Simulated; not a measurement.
# Atomic motion in the optical modes of BeB₂

BeB₂ in the hexagonal space group P6/mmm. Drawn are three of the zone-centre modes. The arrows give direction and relative size of each atom's displacement. Modes computed with PBEsol by linear response, at the computed lattice constants.

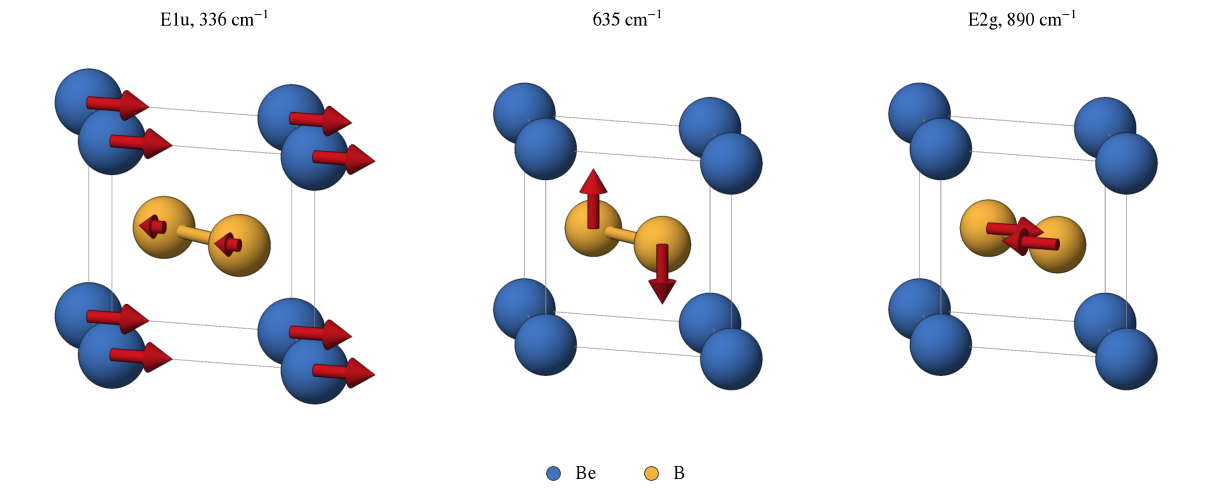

The E1u mode at 336 cm⁻¹ is twofold, so the motion can also point elsewhere; in it Be has 71 % of the kinetic energy. The mode at 635 cm⁻¹: only B atoms move. The E2g mode at 890 cm⁻¹ is twofold, so the motion can also point elsewhere; in it the Be atom stays at rest and the B atoms move.

Away from the zone centre this structure has imaginary frequencies with PBEsol, so it isn't stable at this level.

The run says nothing on whether this crystal structure is the stable one.

Measured cost: 8.9 s on 4 threads of Arm Neoverse V1, shared host (DFPT phonons, PBEsol, BeB2, 3 atoms, k-mesh 15×15×16, cutoff 420 eV).
